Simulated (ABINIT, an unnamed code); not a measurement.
# Quasiparticle gap of Selenium (P3_121, 3 atoms a cell) in ABINIT

How does a plane-wave GW calculation on Selenium (P3_121, 3 atoms a cell) run from the first input to the gap?

Calculated with ABINIT 10.8.3; PBE and many-body steps on it, plane waves.

**What was measured.**

- Gap 1.68 eV: quasiparticle gap from dI/dV; STS; 78 K; film (ultrathin trigonal Se film on Te film) (“Selenium / Tellurium Two-Dimensional Structures: from Isovalent Se Dopants in Te to Atomically Thin Se Films”, 2023, arxiv:2307.02723).

- Gap 1.95 ± 0.04 eV: optical gap from Tauc plot, consistent with EQE derivative; UV-vis absorption; film (evaporated film annealed at 200 C for 2 min) (“Ultrathin high band gap solar cells with improved efficiencies from the world’s oldest photovoltaic material”, 2017, pmc:5613033).

### 1. The structure

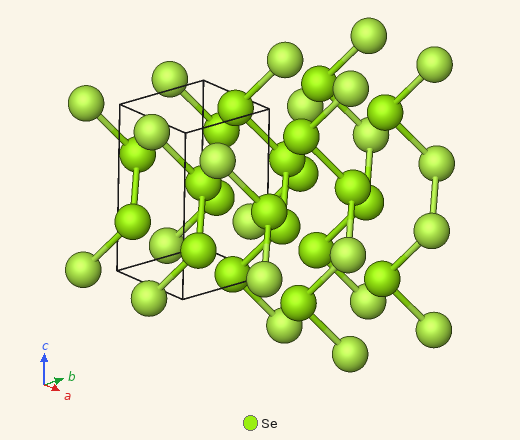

Start, viewed slightly off an axis; selenium green. 2×2×1 cells are drawn. Some periodic images of atoms are drawn too.

The cell and positions come from the Crystallography Open Database and are kept as given unless a step says otherwise.

### 2. Ground state

This step: ABINIT 10.8.3; DFT, PBE, plane waves, norm-conserving pseudopotentials.

The ground-state density comes first.

File run.abi:

```
acell 3*1.0 Angstrom
rprim 
  4.366199999998 0.000000000000 0.000000000000
  -2.183099999999 3.781240118002 0.000000000000
  0.000000000000 0.000000000000 4.953600000000
ntypat 1
znucl 34
natom 3
typat 1 1 1
xred 
  0.225400000000 -0.000000000000 0.333333333333
  -0.000000000000 0.225400000000 0.666666666667
  0.774600000000 0.774600000000 0.000000000000
pp_dirpath "pseudos"
pseudos "Se.upf"
ecut 48
ngkpt 6 6 4
nshiftk 1
shiftk 0 0 0
kptopt 1
chksymbreak 0
nband 41
occopt 1
tolvrs 1e-10
nstep 60
prtwf 0
optforces 0
optstress 0
indata_prefix "in"
outdata_prefix "out"
tmpdata_prefix "tmp"
```

Command:

```console
$ OMP_NUM_THREADS=1 mpirun -n 8 abinit run.abi > log
```

Numbers of over 12 decimals in the logs are rounded to 6 here.

What it wrote:

```text
.Version 10.8.3 of ABINIT. v10.8.2 released Aug 2026.

 Symmetries : space group P3_1 2 1 (#152); Bravais hP (primitive hexag.)
================================================================================
 Values of the parameters that define the memory need of the present run
     intxc =       0    ionmov =       0      iscf =       7    lmnmax =       6
     lnmax =       6     mgfft =      60  mpssoang =       3    mqgrid =    3001
     natom =       3  nloc_mem =       1    nspden =       1   nspinor =       1
    nsppol =       1      nsym =       6    n1xccc =    2501    ntypat =       1
    occopt =       1   xclevel =       2
-    mband =          41        mffmem =           1         mkmem =           3
       mpw =        8799          nfft =      174960          nkpt =          24
================================================================================
  Rough estimation (10% accuracy) of disk space for files :
================================================================================

--------------------------------------------------------------------------------
------------- Echo of variables that govern the present computation ------------
--------------------------------------------------------------------------------
 -outvars: echo values of preprocessed input variables --------
            acell      1.8897261259E+00  1.8897261259E+00  1.8897261259E+00 Bohr

      chksymbreak           0
             ecut      4.80000000E+01 Hartree
-          fftalg         312

              ixc     -101130
              kpt      0.00000000E+00  0.00000000E+00  0.00000000E+00
                       1.66666667E-01  0.00000000E+00  0.00000000E+00
                       3.33333333E-01  0.00000000E+00  0.00000000E+00
                       5.00000000E-01  0.00000000E+00  0.00000000E+00
                       1.66666667E-01  1.66666667E-01  0.00000000E+00
                       3.33333333E-01  1.66666667E-01  0.00000000E+00
                       3.33333333E-01  3.33333333E-01  0.00000000E+00
                       0.00000000E+00  0.00000000E+00  2.50000000E-01
                       1.66666667E-01  0.00000000E+00  2.50000000E-01
   [... 13 further rows ...]
                       3.33333333E-01  1.66666667E-01  5.00000000E-01
                       3.33333333E-01  3.33333333E-01  5.00000000E-01
         kptrlatt        6    0    0      0    6    0      0    0    4
          kptrlen      3.74437893E+01
P           mkmem           3
            natom           3
            nband          41
            ngfft          54      54      60
             nkpt          24
            nstep          60
             nsym           6
           ntypat           1
              occ      2.000000  2.000000  2.000000  2.000000  2.000000  2.000000
                       2.000000  2.000000  2.000000  2.000000  2.000000  2.000000
                       2.000000  2.000000  2.000000  2.000000  2.000000  2.000000
                       2.000000  2.000000  2.000000  2.000000  2.000000  2.000000
                       2.000000  2.000000  2.000000  2.000000  2.000000  2.000000
                       2.000000  2.000000  2.000000  2.000000  2.000000  2.000000
                       0.000000  0.000000  0.000000  0.000000  0.000000
        optforces           0
        optstress           0
            prtwf           0
            rprim      4.3662000000E+00  0.0000000000E+00  0.0000000000E+00
[...]
spgroup         152

           tolvrs      1.00000000E-10

             xred      2.2540000000E-01  9.2518585385E-18  3.3333333333E-01
[...]
znucl       34.00000

================================================================================

 chkinp: Checking input parameters for consistency.

================================================================================
== DATASET  1 ==================================================================
-   mpi_nproc: 8, omp_nthreads: 1 (-1 if OMP is not activated)

--- !DatasetInfo
iteration_state: {dtset: 1, }
dimensions: {natom: 3, nkpt: 24, mband: 41, nsppol: 1, nspinor: 1, nspden: 1, mpw: 8799, }
cutoff_energies: {ecut:  48.0, pawecutdg:  -1.0, }
electrons: {nelect:   7.20000000E+01, charge:   0.00000000E+00, occopt:   1.00000000E+00, tsmear:   1.00000000E-02, }

 Real(R)+Recip(G) space primitive vectors, cartesian coordinates (Bohr,Bohr^-1):
 R(1)=  8.2509222  0.0000000  0.0000000  G(1)=  0.1211986  0.0699740  0.0000000
 R(2)= -4.1254611  7.1455082  0.0000000  G(2)=  0.0000000  0.1399481  0.0000000
 R(3)=  0.0000000  0.0000000  9.3609473  G(3)=  0.0000000  0.0000000  0.1068268
 Unit cell volume ucvol=  5.5189368E+02 bohr^3
 Angles (23,13,12)=  9.00000000E+01  9.00000000E+01  1.20000000E+02 degrees

 getcut: wavevector=  0.0000  0.0000  0.0000  ngfft=  54  54  60
         ecut(hartree)=     48.000   => boxcut(ratio)=   2.05516

--- Pseudopotential description ------------------------------------------------
- Se Generated using ONCVPSP code by D. R. Hamann
- 34.00000  24.00000  171031                  znucl, zion, pspdat
12 -101130 2 -1 1214                          pspcod,pspxc,lmax,lloc,mmax
     nproj     2     2     2
  pspatm : epsatm=   25.39064422
         --- l  ekb(1:nproj) -->
[...]
pspatm: atomic psp has been read  and splines computed

   5.48437915E+03                                ecore*ucvol(ha*bohr**3)
--------------------------------------------------------------------------------

_setup2: Arith. and geom. avg. npw (full set) are    8766.896    8766.887

================================================================================

--- !BeginCycle
iteration_state: {dtset: 1, }
solver: {iscf: 7, nstep: 60, nline: 4, wfoptalg: 0, }
tolerances: {tolvrs: 1.00E-10, }

     iter   Etot(hartree)      deltaE(h)  residm     vres2
 ETOT  1  -1008.8481109110    -1.009E+03 2.056E+00 6.341E+02
 ETOT  2  -1014.6751280540    -5.827E+00 5.091E-02 8.153E+02
 ETOT  3  -1014.7663694866    -9.124E-02 1.219E-02 1.652E+02
 ETOT  4  -1014.7773288445    -1.096E-02 8.130E-04 6.395E+01
 ETOT  5  -1014.7846204032    -7.292E-03 1.160E-03 9.150E-01
 ETOT  6  -1014.7847141518    -9.375E-05 1.490E-04 3.955E-03
 ETOT  7  -1014.7847142666    -1.148E-07 5.542E-04 2.702E-03
 ETOT  8  -1014.7847145740    -3.074E-07 1.159E-04 2.754E-05
 ETOT  9  -1014.7847145770    -3.018E-09 3.513E-04 1.468E-06
 ETOT 10  -1014.7847145772    -1.263E-10 6.516E-05 2.572E-09
 ETOT 11  -1014.7847145772    -4.945E-11 1.796E-04 1.584E-11

 At SCF step   11       vres2   =  1.58E-11 < tolvrs=  1.00E-10 =>converged.

--- !ResultsGS
iteration_state: {dtset: 1, }
comment   : Summary of ground state results
lattice_vectors:
- [  8.2509222,   0.0000000,   0.0000000, ]
- [ -4.1254611,   7.1455082,   0.0000000, ]
- [  0.0000000,   0.0000000,   9.3609473, ]
lattice_lengths: [   8.25092,    8.25092,    9.36095, ]
lattice_angles: [ 90.000,  90.000, 120.000, ] # degrees, (23, 13, 12)
lattice_volume:   5.5189368E+02
convergence: {deltae: -4.945E-11, res2:  1.584E-11, residm:  1.796E-04, diffor:  0.000E+00, }
etotal    :  -1.01478471E+03
entropy   :   0.00000000E+00
fermie    :   1.57728916E-01
cartesian_stress_tensor: null
pressure_GPa: null
xred      :
- [  2.2540E-01,   9.2519E-18,   3.3333E-01, Se]
- [  5.0184E-18,   2.2540E-01,   6.6667E-01, Se]
- [  7.7460E-01,   7.7460E-01,  -9.2519E-18, Se]
cartesian_forces: null
force_length_stats: {min: null, max: null, mean: null, }

 Integrated electronic density in atomic spheres:
 ------------------------------------------------
 Atom  Sphere_radius  Integrated_density
[...]
2        2.00000         21.16684370
    3        2.00000         21.16684370
================================================================================

 ----iterations are completed or convergence reached----

 Mean square residual over all n,k,spin=   19.086E-08; max=  17.963E-05
 reduced coordinates (array xred) for    3 atoms
       0.225400000000      0.000000000000      0.333333333333
       0.000000000000      0.225400000000      0.666666666667
       0.774600000000      0.774600000000     -0.000000000000
 rms dE/dt=  0.0000E+00; max dE/dt=  0.0000E+00; dE/dt below (all hartree)
    1       0.000000000000      0.000000000000      0.000000000000
    2       0.000000000000      0.000000000000      0.000000000000
    3       0.000000000000      0.000000000000      0.000000000000

 cartesian coordinates (angstrom) at end:
    1      0.984141     0.000000     1.651200
    2     -0.492071     0.852292     3.302400
    3      1.691029     2.928949    -0.000000
 length scales=  1.889726125908  1.889726125908  1.889726125908 bohr
              =  1.000000000000  1.000000000000  1.000000000000 angstroms
 prteigrs : about to open file out_EIG
 Fermi (or HOMO) energy (hartree) =   0.15773   Average Vxc (hartree)=  -0.34778
 Eigenvalues (hartree) for nkpt=  24  k points:
 kpt#   1, nband= 41, wtk=  0.00694, kpt=  0.0000  0.0000  0.0000 (reduced coord)
  -7.50466   -7.50465   -7.50465   -5.28447   -5.28447   -5.28437   -5.28225   -5.28218
  -5.28218   -5.27395   -5.27395   -5.27395   -1.61834   -1.61834   -1.61704   -1.61681
  -1.61681   -1.61499   -1.60937   -1.60918   -1.60918   -1.60721   -1.60721   -1.60709
  -1.60586   -1.60489   -1.60489   -0.42472   -0.27359   -0.27359    0.01638    0.01638
   0.01934    0.08225    0.08225    0.14224    0.22700    0.22700    0.23700    0.38424
   0.39673
 prteigrs : prtvol=0 or 1, do not print more k-points.

--- !EnergyTerms
iteration_state     : {dtset: 1, }
comment             : Components of total free energy in Hartree
kinetic             :  4.38413601455793E+02
hartree             :  4.37698086157314E+02
xc                  : -8.64680363343585E+01
Ewald energy        : -4.11906356507489E+02
psp_core            :  9.93738354682983E+00
local_psp           : -1.14284602175724E+03
non_local_psp       : -2.59613371138053E+02
total_energy        : -1.01478471457720E+03
total_energy_eV     : -2.76136988248778E+04
band_energy         : -1.89766137599876E+02

== END DATASET(S) ==============================================================
================================================================================

 -outvars: echo values of variables after computation  --------
           etotal     -1.0147847146E+03
            nband          41
             nkpt          24
          spgroup         152
 [... the other variables as echoed above ...]

 Calculation completed.
```

It took 48 s on 8 MPI ranks of Intel Xeon Platinum 8488C (Sapphire Rapids), shared host; peak memory 0.96 GiB; 6.4 min of CPU time.

This step gave:

```
total energy               : -27613.6988 eV
gap                        : 1.036 eV
k of the valence top       : 0.5, 0, 0.5
k of the conduction bottom : 0.3333, 0.3333, 0.5
least direct gap           : 1.265 eV
```

The gap is indirect, with the least direct gap 0.23 eV higher.

[end of part 1 of 3]

[Paths, hosts, dates, memory and timing lines, banners, echoed tables and standing remarks are left out of the program output.]

[Logs are printed without paths, hosts, clocks, repeated set-up lines and the standing remarks that a program may print on its own settings, such as how far it seeks lower states.]

[Runs of the session that timed out or met a known fault of the program may be left out.]

[Hosts, paths, dates, database ids (printed as entryN), source tags and the programs' standing remarks are cut or masked in the printed files.]

[G0W0 gaps are taken among the corrected bands and points alone; a level outside them can change the order at an edge.]

[Where the unnamed code stands beside ABINIT at settings called matched, ABINIT's density can come from a denser mesh and the files from another edition; pairs whose starting gaps differed by over 0.03 eV were left out, so agreement reads better than it is.]
